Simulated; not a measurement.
# Electron bands of LaN by LDA and r²SCAN

LaN (space group P6₃mc, No. 186), a = 4.101 Å and c = 5.720 Å. The same cell and path were run with LDA and r²SCAN. Each set has its zero at its own valence-band top.

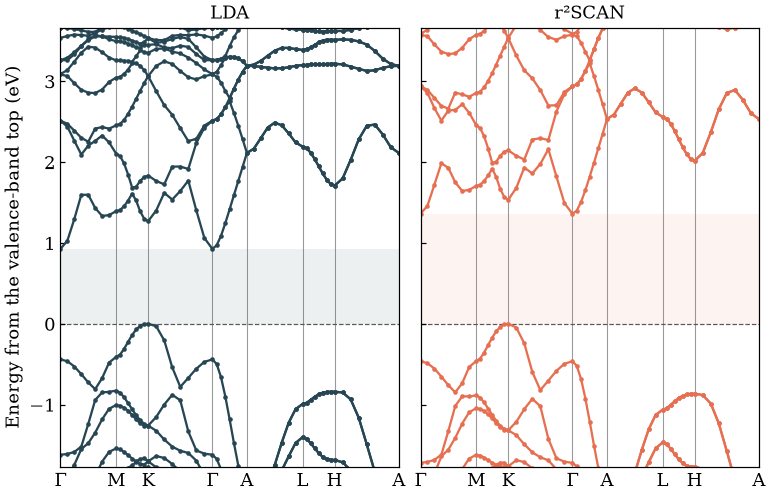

| functional | gap on the path (eV) | smallest vertical gap (eV) | valence top | conduction bottom |
| --- | --- | --- | --- | --- |
| LDA | 0.93 | 1.27 | K | Γ |
| r²SCAN | 1.36 | 1.53 | K | Γ |

r²SCAN gives the widest gap on this path, 1.36 eV, and LDA the narrowest, 0.93 eV: 0.43 eV apart. Both band edges stay at the same points. LaN normally takes another structure (Fm3̄m).

Values given without a source come from calculations.

Wall times of the underlying runs (LaN, 4 atoms, k-mesh 9×9×6), all on 2 threads of Intel Xeon 6975P-C (Granite Rapids), shared host:

| run | level | cutoff | dense mesh | wall time |
| --- | --- | --- | --- | --- |
| cell relaxation | LDA | 420 eV | – | 4.8 s |
| SCF, dense-mesh levels and bands, from a saved state | LDA | 420 eV | 18×18×10 | 10 s |
| SCF | r2SCAN | 500 eV | – | 6.1 s |
| SCF, dense-mesh levels and bands, from a saved state | r2SCAN | 500 eV | 18×18×10 | 16 s |
